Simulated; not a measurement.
## Run report: W₆CO, geometry relaxation (part 1 of 2)

- system: W₆CO (slab, 8 atoms in the cell)
- method: DFT PBEsol, scalar-relativistic, plane waves, PAW, PAW set soft_1, no spin polarisation

The structure derives from an entry of the Crystallography Open Database. The input holds or restrains some coordinates. Forces given for the steps count only the free coordinates.

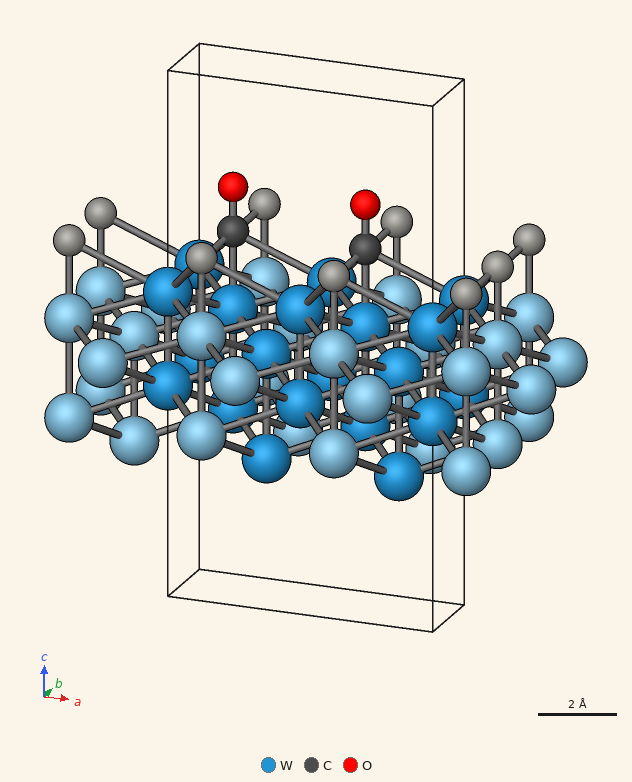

Fig. 1: The starting structure (ball-and-stick view of the 2 × 1 repeat of the cell, with the vacuum cut short, seen slightly off an axis; neighbours outside the cell are drawn fainter). An atom can appear more than once, as a periodic image.

### Input file
```yaml
crystal:
  lattice:
    - [4.4611858937, 0.0, 0.0]
    - [-2.2305929468, 3.8635003149, 0.0]
    - [0.0, 0.0, 20.907439836]
  atoms:
    - { symbol: W, position: [0.6666666667, 0.3333333333, 0.1913194552] }
    - { symbol: W, position: [0.3333333333, 0.6666666667, 0.2348750395] }
    - { symbol: W, position: [0.0, 0.0, 0.2784306238] }
    - { symbol: W, position: [0.6666666667, 0.3333333333, 0.3213647026] }
    - { symbol: W, position: [0.3333333333, 0.6666666667, 0.358676775] }
    - { symbol: W, position: [0.0, 0.0, 0.3949522228] }
    - { symbol: C, position: [0.3333333333, 0.6666666667, 0.4551715824] }
    - { symbol: O, position: [0.3333333333, 0.6666666667, 0.5101759258] }
basis:
  ecutwfc: 420
kpoints:
  mp_grid: { grid: [6, 6, 1] }
hamiltonian:
  xc: pbesol
  pseudopotentials: { kind: paw, paw: { folder: soft_1 } }
scf:
  occupations: { method: gaussian, width: 0.1 }
output:
  forces: true
  eigenvalues: true
  write_density: true
  write_potential: true
  elf: true
  volumetric_format: npy
relax:
  adjacent_minimum: "off"
  f_tol: 0.025
  max_steps: 16
  constraints: [{ sites: [0, 1, 2, 3, 4, 5] }, { sites: [6, 7], fix: xy }]
efield:
  axis: 3
  dipole_correction: true
  ramp_width: 0.04
```

Machine: 2 threads of Arm Neoverse N1, 98 GiB of memory available, shared host.

Launched with:
```bash
dft run input.yaml --threads 2 --pin off --max-ram 6144MiB --backend cpu --events-out ev --progress --plain --runs-dir out
```

### Log
```
Warning: [file] the record states the generating functional pbe (its physics header spells it `PBE`), which answers neither for hamiltonian.xc's functional nor for the pbesol family's — results may be inconsistent (PPs are generated against a specific XC)
Warning: [file] the record states the generating functional pbe (its physics header spells it `PBE`), which answers neither for hamiltonian.xc's functional nor for the pbesol family's — results may be inconsistent (PPs are generated against a specific XC)
Warning: [file] the record states the generating functional pbe (its physics header spells it `PBE`), which answers neither for hamiltonian.xc's functional nor for the pbesol family's — results may be inconsistent (PPs are generated against a specific XC)
Engine: dft, aarch64-unknown-linux-gnu
Pseudopotentials: kind: paw
Pseudopotential: W, paw, valence charge 14, recommended cutoff 420 eV (normal), [file]
Pseudopotential: C, paw, valence charge 4, recommended cutoff 420 eV (normal), [file]
Pseudopotential: O, paw, valence charge 6, recommended cutoff 420 eV (normal), [file]
Functional definition: PBEsol
  exchange = pbesol_x
  correlation = pbesol_c
Crystal: 8 atoms, lattice volume = 360.356 Å³
Basis set: ecut = 420 eV, 7035 PW (Γ), exchange–correlation on 60×60×288 points (8 copies of the dense FFT grid, shifted against one another)
Bands: 57, of which v1, the nominal top of the filled ones, is band 47 counted from 1 (46 counted from 0)
Symmetry: 6 space group operations
Space group: P3m1 (ITA 156), of the structure as read, at distance tolerance 7.1e-5 Å
k-points: 7 of 36 (time reversal used)
Non-local potential: W, projectors of the file, l = 0: 3, l = 1: 2, l = 2: 2, l = 3: 1
Non-local potential: C, projectors of the file, l = 0: 2, l = 1: 2, l = 2: 1
Non-local potential: O, projectors of the file, l = 0: 2, l = 1: 2, l = 2: 1
PAW form: soft (Blöchl's): semilocal exchange-correlation on the pseudo side does not see the compensation charge
PAW frozen core: W, regenerated for the run's functional, and the local potential with it (the file was generated under x = pbe(κ = 0.804, μ = 0.2195149727645171), c = pbe(β = 0.06672455060314922))
PAW frozen core: C, regenerated for the run's functional, and the local potential with it (the file was generated under x = pbe(κ = 0.804, μ = 0.2195149727645171), c = pbe(β = 0.06672455060314922))
PAW frozen core: O, regenerated for the run's functional, and the local potential with it (the file was generated under x = pbe(κ = 0.804, μ = 0.2195149727645171), c = pbe(β = 0.06672455060314922))
PAW one-centre angular grid: W, 590 points (default); XC on 64 Gauss nodes
PAW one-centre angular grid: C, 110 points (default); XC on 64 Gauss nodes
PAW one-centre angular grid: O, 110 points (default); XC on 64 Gauss nodes
Initial density: superposition of atomic densities (neutral atoms: chi_scale 0, normalization atom)
Initial wavefunctions: pseudopotential atomic-orbital guess
Functional: x = pbesol(κ = 0.804, μ = 0.12345679012345678), c = pbesol(β = 0.046)
SCF iter   1: F=—  HF=-62349.462103 eV  |F-HF|=—  |Δ(HF+E_count)|=         —  Δρ=5.16e-2  dr2=3.46e1  ethr=3.10e-3  p=0.000 e·Å  D=4.81e-7 V/Å  ΔV_dip=-0.00 eV  dr2_dipole=1.60e0  V_vac-E_F(+/−)=7.21/7.21 eV  ⟨swp⟩=8.0  Hψ=1954  notcnv=0
efield: sawtooth ramp at fractional position 0.8307 (placed from the atoms, in the widest stretch of the axis that holds none; the zero of the levels goes with the place), width 0.0400; the density the first Hamiltonian is built on has a dipole p = 0.000 e·Å; the dipole correction subtracts the counter field D = 4.81e-7 V/Å, which shifts the + side's vacuum level by -0.00 eV against the − side's; the planar-averaged density in the ramp window peaks in size at 1.3e-6 e/Å³
preconditioner: auto → LDOS  [metal: Δε(μ)=0.028 eV  Ē_g=5.841 eV  σ=0.100 eV  W_gap=0.16  n_scr=68 (ndim 8)  ℏωp=13.0 eV  f_vac=0.575  D(μ)=11.81/eV (n_scr^D=94)  β→1.0]
SCF iter   2: F=—  HF=-62345.339224 eV  |F-HF|=—  |Δ(HF+E_count)|=    4.12e0  Δρ=3.18e-2  dr2=1.66e1  ethr=3.10e-3  p=-0.152 e·Å  D=-7.64e-2 V/Å  ΔV_dip=1.60 eV  dr2_dipole=3.30e0  V_vac-E_F(+/−)=4.99/3.40 eV  ⟨swp⟩=4.3  Hψ=1067  notcnv=0  defer=21
SCF iter   3: F=—  HF=-62344.003764 eV  |F-HF|=—  |Δ(HF+E_count)|=    1.34e0  Δρ=1.11e-2  dr2=1.46e0  ethr=3.10e-3  p=-0.024 e·Å  D=-1.21e-2 V/Å  ΔV_dip=0.25 eV  dr2_dipole=3.79e-1  V_vac-E_F(+/−)=5.12/4.87 eV  ⟨swp⟩=3.6  Hψ=883  notcnv=0  defer=14
SCF iter   4: F=—  HF=-62343.855972 eV  |F-HF|=—  |Δ(HF+E_count)|=   1.48e-1  Δρ=3.12e-3  dr2=1.46e-1  ethr=1.55e-3  p=-0.086 e·Å  D=-4.34e-2 V/Å  ΔV_dip=0.91 eV  dr2_dipole=1.75e-3  V_vac-E_F(+/−)=5.34/4.43 eV  ⟨swp⟩=2.3  Hψ=555  notcnv=0  defer=14
SCF iter   5: F=—  HF=-62343.840506 eV  |F-HF|=—  |Δ(HF+E_count)|=   1.55e-2  Δρ=1.57e-3  dr2=3.00e-2  ethr=1.56e-4  p=-0.103 e·Å  D=-5.18e-2 V/Å  ΔV_dip=1.08 eV  dr2_dipole=1.85e-3  V_vac-E_F(+/−)=5.27/4.19 eV  ⟨swp⟩=2.4  Hψ=632  notcnv=0  defer=14
SCF iter   6: F=—  HF=-62343.839152 eV  |F-HF|=—  |Δ(HF+E_count)|=   1.35e-3  Δρ=7.17e-4  dr2=5.51e-3  ethr=3.19e-5  p=-0.109 e·Å  D=-5.48e-2 V/Å  ΔV_dip=1.15 eV  dr2_dipole=1.06e-3  V_vac-E_F(+/−)=5.27/4.12 eV  ⟨swp⟩=2.4  Hψ=517  notcnv=0  defer=14
SCF iter   7: F=—  HF=-62343.839346 eV  |F-HF|=—  |Δ(HF+E_count)|=   1.94e-4  Δρ=2.37e-4  dr2=7.02e-4  ethr=5.86e-6  p=-0.111 e·Å  D=-5.58e-2 V/Å  ΔV_dip=1.17 eV  dr2_dipole=6.76e-5  V_vac-E_F(+/−)=5.27/4.10 eV  ⟨swp⟩=2.4  Hψ=555  notcnv=0  defer=14
SCF iter   8: F=—  HF=-62343.839326 eV  |F-HF|=—  |Δ(HF+E_count)|=   2.02e-5  Δρ=9.75e-5  dr2=9.11e-5  ethr=7.47e-7  p=-0.112 e·Å  D=-5.64e-2 V/Å  ΔV_dip=1.18 eV  dr2_dipole=2.23e-7  V_vac-E_F(+/−)=5.27/4.09 eV  ⟨swp⟩=2.1  Hψ=539  notcnv=0  defer=14
SCF iter   9: F=-62343.839346 eV  HF=-62343.839345 eV  |F-HF|=1.53e-6  |Δ(HF+E_count)|=   1.92e-5  Δρ=3.23e-5  dr2=8.14e-6  ethr=1.66e-8  p=-0.113 e·Å  D=-5.66e-2 V/Å  ΔV_dip=1.18 eV  dr2_dipole=3.43e-7  V_vac-E_F(+/−)=5.26/4.08 eV  ⟨swp⟩=25.1  Hψ=4707  notcnv=0
SCF 1 converged in 9 iterations: F = -62343.839346 eV  dr2 = 8.14e-6
  greatest PAW one-centre occupation: 0.999 electrons in one spin orbital (limit 2), on the W atom at site 4 (counted from 0), in its partial waves of l = 0
relax step   1: F+E_penalty+E_count = -62343.83934640 eV  Δ(F+E_penalty+E_count) = +0.000e0 eV  max|allowed force component| = 2.730e0 eV/Å  Δτ_max = 0.0000 Å  (9 SCF iters, dr2 threshold 1.56e-5 eV, accepted)
Initial density: handed on by an earlier stage of this run
Initial wavefunctions: those handed on with the density
iter 1 solved again at ethr=2.16e-5 eV; its pass at ethr=3.10e-3 eV (dr2=2.04e-2 eV) is discarded
SCF iter   1: F=—  HF=-62343.880411 eV  |F-HF|=—  |Δ(HF+E_count)|=         —  Δρ=2.31e-3  dr2=1.86e-2  ethr=2.16e-5  p=-0.113 e·Å  D=-5.66e-2 V/Å  ΔV_dip=1.18 eV  dr2_dipole=4.68e-3  V_vac-E_F(+/−)=5.27/4.08 eV  ⟨swp⟩=2.3  Hψ=1060  notcnv=0  defer=6
efield: sawtooth ramp at fractional position 0.8307 (handed on by an earlier solve), width 0.0400; the density the first Hamiltonian is built on has a dipole p = -0.113 e·Å; the dipole correction subtracts the counter field D = -5.66e-2 V/Å, which shifts the + side's vacuum level by +1.18 eV against the − side's; the planar-averaged density in the ramp window peaks in size at 2.0e-6 e/Å³
preconditioner: auto → LDOS  [metal: Δε(μ)=0.058 eV  Ē_g=5.184 eV  σ=0.100 eV  W_gap=0.31  n_scr=68 (ndim 8)  ℏωp=13.0 eV  f_vac=0.588  D(μ)=8.41/eV (n_scr^D=66)  β→1.0]
SCF iter   2: F=—  HF=-62343.876255 eV  |F-HF|=—  |Δ(HF+E_count)|=   4.16e-3  Δρ=1.03e-3  dr2=4.77e-3  ethr=1.97e-5  p=-0.134 e·Å  D=-6.74e-2 V/Å  ΔV_dip=1.41 eV  dr2_dipole=1.05e-5  V_vac-E_F(+/−)=5.48/4.07 eV  ⟨swp⟩=3.0  Hψ=563  notcnv=0  defer=6
SCF iter   3: F=—  HF=-62343.875109 eV  |F-HF|=—  |Δ(HF+E_count)|=   1.15e-3  Δρ=2.42e-4  dr2=6.12e-4  ethr=5.08e-6  p=-0.129 e·Å  D=-6.47e-2 V/Å  ΔV_dip=1.35 eV  dr2_dipole=1.32e-4  V_vac-E_F(+/−)=5.43/4.07 eV  ⟨swp⟩=3.0  Hψ=562  notcnv=0  defer=6
SCF iter   4: F=—  HF=-62343.875062 eV  |F-HF|=—  |Δ(HF+E_count)|=   4.72e-5  Δρ=1.31e-4  dr2=1.52e-4  ethr=6.51e-7  p=-0.130 e·Å  D=-6.50e-2 V/Å  ΔV_dip=1.36 eV  dr2_dipole=5.24e-6  V_vac-E_F(+/−)=5.43/4.07 eV  ⟨swp⟩=3.0  Hψ=610  notcnv=0  defer=7
SCF iter   5: F=-62343.875059 eV  HF=-62343.875057 eV  |F-HF|=1.66e-6  |Δ(HF+E_count)|=   4.76e-6  Δρ=3.43e-5  dr2=1.02e-5  ethr=1.06e-7  p=-0.130 e·Å  D=-6.52e-2 V/Å  ΔV_dip=1.36 eV  dr2_dipole=1.17e-6  V_vac-E_F(+/−)=5.44/4.07 eV  ⟨swp⟩=18.6  Hψ=4203  notcnv=0
SCF 2 converged in 5 iterations: F = -62343.875059 eV  dr2 = 1.02e-5
relax step   2: F+E_penalty+E_count = -62343.87505891 eV  Δ(F+E_penalty+E_count) = -3.571e-2 eV  max|allowed force component| = 4.921e-1 eV/Å  Δτ_max = 0.0320 Å  (5 SCF iters, dr2 threshold 1.00e-4 eV, accepted)
SCF iter   1: F=—  HF=-62343.876532 eV  |F-HF|=—  |Δ(HF+E_count)|=         —  Δρ=5.08e-4  dr2=1.70e-3  ethr=5.43e-6  p=-0.130 e·Å  D=-6.52e-2 V/Å  ΔV_dip=1.36 eV  dr2_dipole=6.10e-4  V_vac-E_F(+/−)=5.44/4.08 eV  ⟨swp⟩=3.0  Hψ=702  notcnv=0
efield: sawtooth ramp at fractional position 0.8307 (handed on by an earlier solve), width 0.0400; the density the first Hamiltonian is built on has a dipole p = -0.130 e·Å; the dipole correction subtracts the counter field D = -6.52e-2 V/Å, which shifts the + side's vacuum level by +1.36 eV against the − side's; the planar-averaged density in the ramp window peaks in size at 2.3e-6 e/Å³
preconditioner: auto → LDOS  [metal: Δε(μ)=0.060 eV  Ē_g=5.179 eV  σ=0.100 eV  W_gap=0.32  n_scr=68 (ndim 8)  ℏωp=13.0 eV  f_vac=0.588  D(μ)=8.39/eV (n_scr^D=66)  β→1.0]
SCF iter   2: F=—  HF=-62343.876325 eV  |F-HF|=—  |Δ(HF+E_count)|=   2.08e-4  Δρ=2.26e-4  dr2=1.74e-4  ethr=1.81e-6  p=-0.134 e·Å  D=-6.71e-2 V/Å  ΔV_dip=1.40 eV  dr2_dipole=2.75e-6  V_vac-E_F(+/−)=5.48/4.07 eV  ⟨swp⟩=2.0  Hψ=608  notcnv=0
SCF iter   3: F=—  HF=-62343.876308 eV  |F-HF|=—  |Δ(HF+E_count)|=   1.63e-5  Δρ=7.45e-5  dr2=5.20e-5  ethr=1.85e-7  p=-0.133 e·Å  D=-6.67e-2 V/Å  ΔV_dip=1.40 eV  dr2_dipole=7.44e-6  V_vac-E_F(+/−)=5.47/4.07 eV  ⟨swp⟩=3.4  Hψ=788  notcnv=0
SCF iter   4: F=-62343.876315 eV  HF=-62343.876314 eV  |F-HF|=1.77e-7  |Δ(HF+E_count)|=   5.94e-6  Δρ=3.49e-5  dr2=7.20e-6  ethr=1.61e-8  p=-0.133 e·Å  D=-6.69e-2 V/Å  ΔV_dip=1.40 eV  dr2_dipole=8.09e-7  V_vac-E_F(+/−)=5.47/4.07 eV  ⟨swp⟩=16.6  Hψ=3986  notcnv=0
SCF 3 converged in 4 iterations: F = -62343.876315 eV  dr2 = 7.20e-6
relax step   3: F+E_penalty+E_count = -62343.87631459 eV  Δ(F+E_penalty+E_count) = -1.256e-3 eV  max|allowed force component| = 8.786e-2 eV/Å  Δτ_max = 0.0053 Å  (4 SCF iters, dr2 threshold 1.51e-5 eV, accepted)
SCF iter   1: F=—  HF=-62343.875951 eV  |F-HF|=—  |Δ(HF+E_count)|=         —  Δρ=2.52e-4  dr2=2.59e-4  ethr=6.94e-6  p=-0.133 e·Å  D=-6.69e-2 V/Å  ΔV_dip=1.40 eV  dr2_dipole=6.65e-5  V_vac-E_F(+/−)=5.47/4.08 eV  ⟨swp⟩=2.0  Hψ=568  notcnv=0
efield: sawtooth ramp at fractional position 0.8307 (handed on by an earlier solve), width 0.0400; the density the first Hamiltonian is built on has a dipole p = -0.133 e·Å; the dipole correction subtracts the counter field D = -6.69e-2 V/Å, which shifts the + side's vacuum level by +1.40 eV against the − side's; the planar-averaged density in the ramp window peaks in size at 2.0e-6 e/Å³
preconditioner: auto → LDOS  [metal: Δε(μ)=0.061 eV  Ē_g=5.177 eV  σ=0.100 eV  W_gap=0.33  n_scr=68 (ndim 8)  ℏωp=13.0 eV  f_vac=0.588  D(μ)=8.37/eV (n_scr^D=66)  β→1.0]
SCF iter   2: F=—  HF=-62343.875908 eV  |F-HF|=—  |Δ(HF+E_count)|=   4.29e-5  Δρ=9.27e-5  dr2=2.73e-5  ethr=2.75e-7  p=-0.134 e·Å  D=-6.74e-2 V/Å  ΔV_dip=1.41 eV  dr2_dipole=2.36e-8  V_vac-E_F(+/−)=5.48/4.08 eV  ⟨swp⟩=2.0  Hψ=619  notcnv=0
SCF iter   3: F=—  HF=-62343.876380 eV  |F-HF|=—  |Δ(HF+E_count)|=   4.72e-4  Δρ=2.64e-5  dr2=6.18e-6  ethr=2.90e-8  p=-0.134 e·Å  D=-6.73e-2 V/Å  ΔV_dip=1.41 eV  dr2_dipole=6.31e-7  V_vac-E_F(+/−)=5.48/4.08 eV  ⟨swp⟩=3.0  Hψ=660  notcnv=0
SCF iter   4: F=—  HF=-62343.876384 eV  |F-HF|=—  |Δ(HF+E_count)|=   3.80e-6  Δρ=1.32e-5  dr2=9.50e-7  ethr=6.57e-9  p=-0.134 e·Å  D=-6.73e-2 V/Å  ΔV_dip=1.41 eV  dr2_dipole=4.69e-8  V_vac-E_F(+/−)=5.48/4.08 eV  ⟨swp⟩=2.4  Hψ=588  notcnv=0
SCF iter   5: F=—  HF=-62343.876385 eV  |F-HF|=—  |Δ(HF+E_count)|=   1.09e-6  Δρ=4.89e-6  dr2=1.75e-7  ethr=1.01e-9  p=-0.134 e·Å  D=-6.73e-2 V/Å  ΔV_dip=1.41 eV  dr2_dipole=1.75e-9  V_vac-E_F(+/−)=5.48/4.08 eV  ⟨swp⟩=2.0  Hψ=545  notcnv=0
SCF iter   6: F=-62343.876385 eV  HF=-62343.876385 eV  |F-HF|=2.38e-8  |Δ(HF+E_count)|=   2.52e-7  Δρ=1.81e-6  dr2=4.12e-8  ethr=1.06e-10  p=-0.134 e·Å  D=-6.73e-2 V/Å  ΔV_dip=1.41 eV  dr2_dipole=1.97e-9  V_vac-E_F(+/−)=5.48/4.08 eV  ⟨swp⟩=15.0  Hψ=3114  notcnv=0
SCF 4 converged in 6 iterations: F = -62343.876385 eV  dr2 = 4.12e-8
relax step   4: F+E_penalty+E_count = -62343.87638536 eV  Δ(F+E_penalty+E_count) = -7.077e-5 eV  max|allowed force component| = 6.776e-3 eV/Å  Δτ_max = 0.0027 Å  (6 SCF iters, accepted)
```

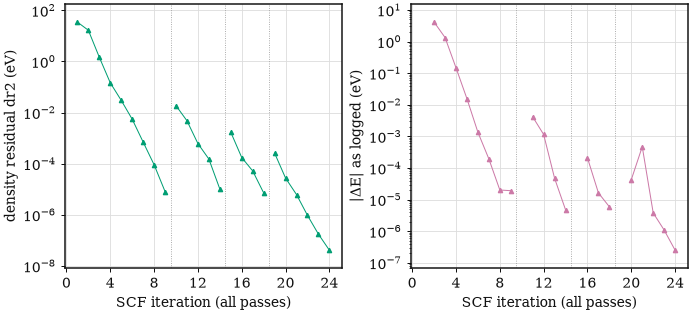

Fig. 2: Convergence of the self-consistent field: density residual dr2 and size of the energy change against the SCF iteration. The dotted lines part the SCF passes of the relaxation: geometry steps, rejected trials and re-solves on a re-selected basis. The passes take 9, 5, 4 and 6 iterations.

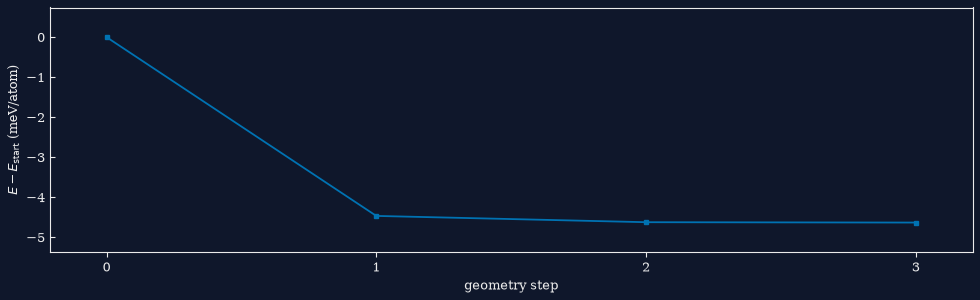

Fig. 3: Progress of the restrained relaxation, step by step (the first geometry is step 0 here and step 1 in the log).

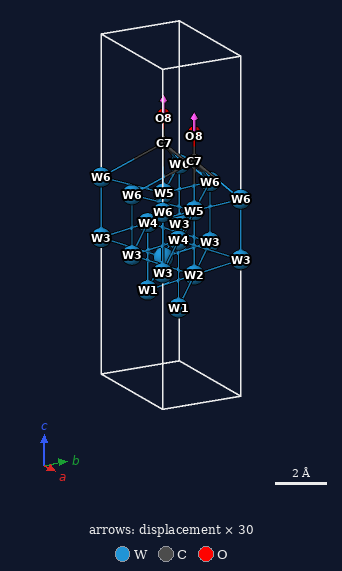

Fig. 4: The starting structure with the displacements as pink arrows, magnified 30 times (ball-and-stick view of the 2 × 1 repeat of the cell, with the vacuum cut short, seen slightly off an axis). O8 moves most: 0.029 Å. Largest moves by element: O 0.029 Å, C 0.001 Å. W stays in place. The cell stays as it was. Among the contacts that change: C7–O8 1.150 → 1.178 Å. After 3 geometry steps the energy has fallen by 4.6 meV per atom. Largest force component: 2.7 eV/Å at the start, 0.0068 eV/Å at the end. (Atoms are counted from 1 in the order of the input.)

Cost: the PBEsol relaxation behind this (8 atoms in its input) needed 59 s on 2 threads of Arm Neoverse N1. The machine was shared with other jobs. The program was a development build.
